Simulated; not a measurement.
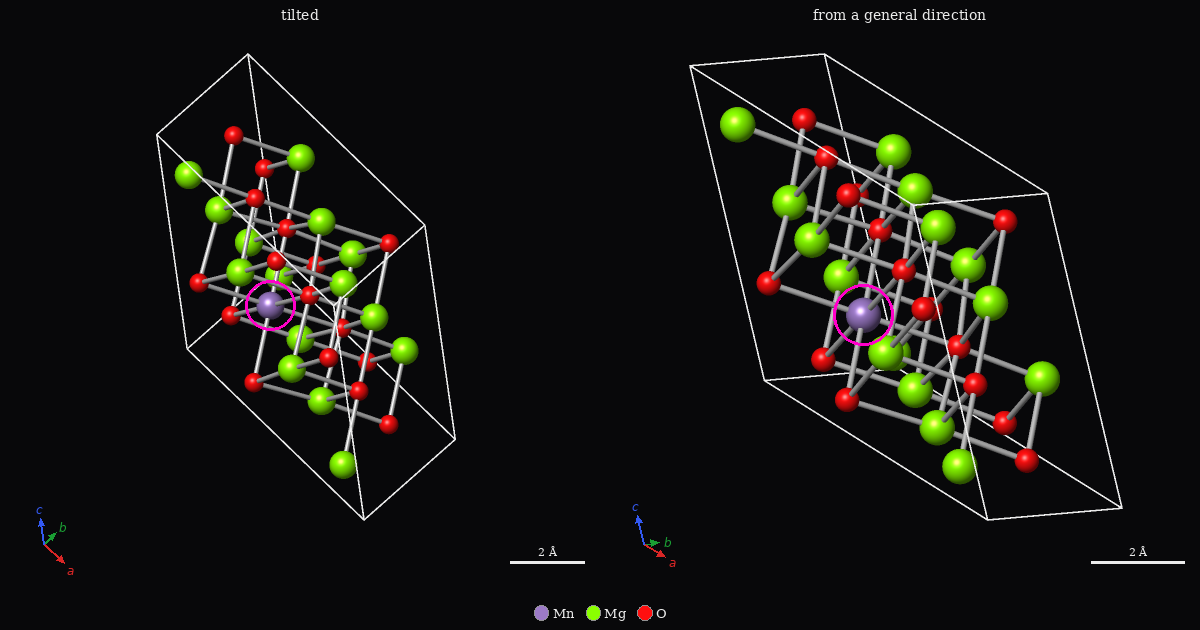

The image is a ball-and-stick drawing of a crystal, viewed slightly off an axis and from a general direction. The wireframe shows the supercell. The host is MgO, in a cell of 32 sites, and the cell carries a charge of -1. A ring marks the defect's site.

What kind of defect was put in?

Answer. Manganese on a magnesium site (a substitutional impurity). It is bonded to six O in an octahedral arrangement at about 2.2 Å.

Setup: DFT PBE, scalar-relativistic, plane waves, PAW; an energy cutoff of 420 eV, a 2×2×2 k-point grid, Gaussian smearing of 0.01 eV, collinear spins.

Does the defect carry a magnetic moment?

Answer. Yes, 4.0 μB in the cell.

The atoms were relaxed in the host's cell with DFT PBE, scalar-relativistic, plane waves, PAW.

Timing: the PBE relaxation behind this (32 atoms in its input) took 73 s on 4 threads of Arm Neoverse V1, with a peak memory of 1.3 GiB. The machine was shared, so the time is rough. The program was a development build.
